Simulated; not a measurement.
# Phonon branches of KCl

Sylvite (KCl) in the cubic space group Fm3̄m, with a = 6.077 Å. The phonons were computed with LDA by linear response on a 4 × 4 × 4 mesh of wavevectors (a plane-wave cutoff of 420 eV and 8 × 8 × 8 k-points), at the computed lattice constants. The density of states is smoothed a little.

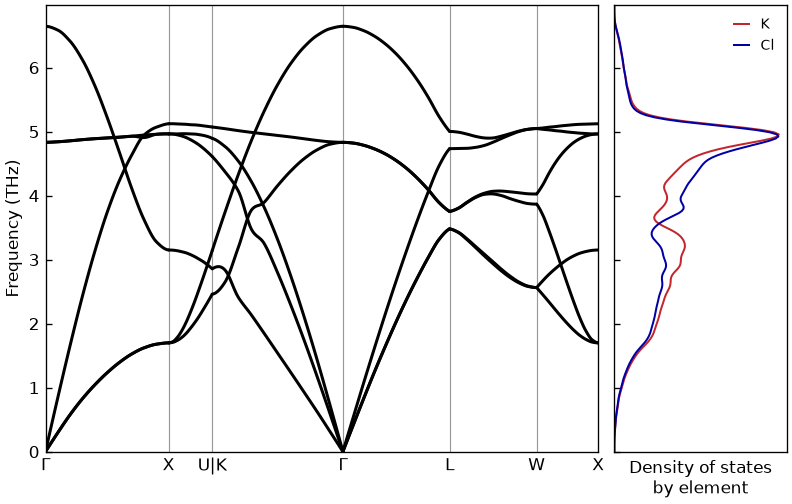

Six branches are drawn, three for each of the two atoms of the primitive cell. The top of the dispersion is 6.65 THz, reached at Γ. The density of states peaks near 4.92 THz; half of all modes lie below 4.05 THz. The LO–TO splitting is included. It puts the highest mode at Γ, approached from X, at 6.65 THz; without it all modes there would lie at 4.83 THz or below.

| point | frequencies (THz) |
| --- | --- |
| Γ | 0.00 (3×), 4.83 (2×), 6.65 |
| X | 1.70 (2×), 3.15, 4.96 (2×), 5.12 |
| U, K | 2.46, 2.86, 3.14, 4.61, 4.90, 5.07 |
| L | 3.48 (2×), 3.75 (2×), 4.73, 5.00 |
| W | 2.56 (2×), 3.87, 4.03, 5.05 (2×) |

The run (DFPT phonons, LDA, KCl, 2 atoms, k-mesh 8×8×8, cutoff 420 eV, q-mesh 4×4×4) took 49 s on 4 threads of Arm Neoverse V2, shared host.
